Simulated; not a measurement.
# AsH3− (doublet): trial inputs and their diagnosis

2 inputs are run for AsH3− (doublet) as typed; the log has to tell whether the result can be used and what must change.

The runs use an electronic-structure code, Gaussian basis; the settings change from run to run.

21 further runs of the same task are left out: 7 for a known fault of the program, 5 that didn't finish, 9 set aside as unsound or not needed. Runs told in other sessions of the task aren't counted.

**1. The geometry**

The geometry is a PBE0/def2-TZVPD stationary point (not a proven minimum). No spin-orbit coupling is included. The filled d shell of As may be among the frozen orbitals whatever the setting's name suggests.

4 atoms, charge -1, spin multiplicity 2.

Atoms are counted from 1 here; the program's logs count them from 0.

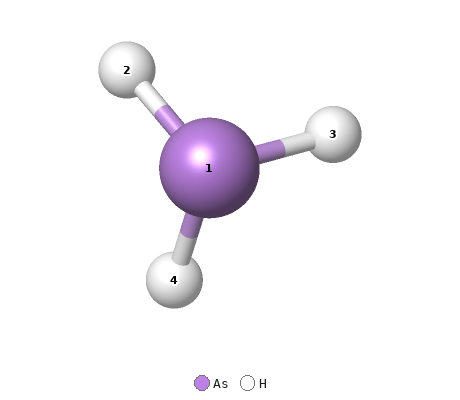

The geometry (arsenic purple, hydrogen white); atoms are numbered from 1 in the order of the file.

**2. Try 1**

Input file in.yaml:

```yaml
crystal:
  periodic: [false, false, false]
  atoms:
    - {symbol: As, position_ang: [0.000876, 0.001210, -0.032186]}
    - {symbol: H, position_ang: [1.290149, -0.018626, 0.833597]}
    - {symbol: H, position_ang: [-0.688608, 1.100075, 0.821809]}
    - {symbol: H, position_ang: [-0.666628, -1.171365, 0.737039]}
basis:
  gaussian: {orbitals: 6-31G}
total_charge: -1
correlation: {method: fic_mrcisd_q, electrons: outside_noble_gas, active_space: {window: {electrons: 3, orbitals: 3}}}
scf: {lower_state_search: full}
magnetization: {spin_polarized: true, initial_magnetization: 1}
```

Launch:

```bash
> dft run in.yaml --threads 1 --pin off --events-out ev --progress --plain --max-ram 2393MiB
```

What it wrote:

```text
Error: invalid value for `correlation.active_space`: it starts from restricted Hartree–Fock orbitals; set hamiltonian.xc: hf without magnetization.spin_polarized
```

Run time: 0.03 s. Hardware: 1 thread of Arm Neoverse V1, shared host.

What is wrong: The run was refused. An active space is asked on unrestricted orbitals. Cure: drop spin_polarized: true.

**3. Try 2**

Input file in.yaml:

```yaml
crystal:
  periodic: [false, false, false]
  atoms:
    - {symbol: As, position_ang: [0.000464, 0.000640, -0.017033]}
    - {symbol: H, position_ang: [0.682747, -0.009857, 0.441140]}
    - {symbol: H, position_ang: [-0.364411, 0.582160, 0.434901]}
    - {symbol: H, position_ang: [-0.352780, -0.619886, 0.390041]}
basis:
  gaussian: {orbitals: def2-mTZVP}
total_charge: -1
magnetization: {spin_polarized: false, initial_magnetization: 1}
correlation: {method: ccsd_t, electrons: outside_noble_gas}
scf: {lower_state_search: off}
```

Same command.

What it wrote, shortened:

```text
Functional definition: HF
  name "HF"
  cite "Fock, Z. Phys. 61, 126 (1930) doi:10.1007/BF01340294"
  parent pbe
[...]
484 factors; integrals over basis functions are off by at most 3.9e-4 eV
[...]
mean field -60787.78359451 eV, -2233.9098436586 hartree, gradient 1.8e-6 eV, S^2 0.750000; 0 other end points of the search recorded, 0 dependent functions left out
14 core orbitals not correlated: weight in the atoms' cores, before any rotation towards them, 0.992 or more for the frozen orbitals, at most 0.005 for the correlated occupied ones
reference -60787.78359451 eV, -2233.9098436586 hartree; 5, 4 occupied and 26, 27 virtual orbitals, 484 factors
second order -3.57434172 eV of doubles, -0.00807591 eV of singles
cycle   1  -3.95474469 eV  change   -3.7e-1 eV  update   4.4e-2
[...]
cycle   8  -4.07283893 eV  change    1.9e-6 eV  update   3.4e-6
perturbative correction -0.09606715 eV, -0.0035304025 hartree
Total energy: -60791.95250059 eV, -2234.0630481312 hartree
Checks for a lower state left out: stability, starts, cluster_reference, orbital_swaps, neighbouring_geometries, increment
```

Wall time 0.69 s (1 thread of Arm Neoverse V1, shared host).

**Diagnosis.** The run converged, which proves nothing about the input. The coordinates are scaled by the bohr-ångström factor. The shortest distance is 0.82 Å, against 1.55 Å in the geometry of step 1. Its energy belongs to another geometry. Cure: restore the coordinates in ångström.

**4. How the runs ended**

```tsv
try	level	ended	cause	time
1	MRCISD+Q(3,3)/6-31G	refused	an active space is asked on unrestricted orbitals	0.03 s
2	CCSD(T) on ROHF/def2-mTZVP	converged	the coordinates are scaled by the bohr-ångström factor	0.69 s
```

1 refused, 1 converged. The input that converges on a wrong geometry or spin is the dangerous one: no error points at it, so geometry and ⟨S²⟩ have to be checked.
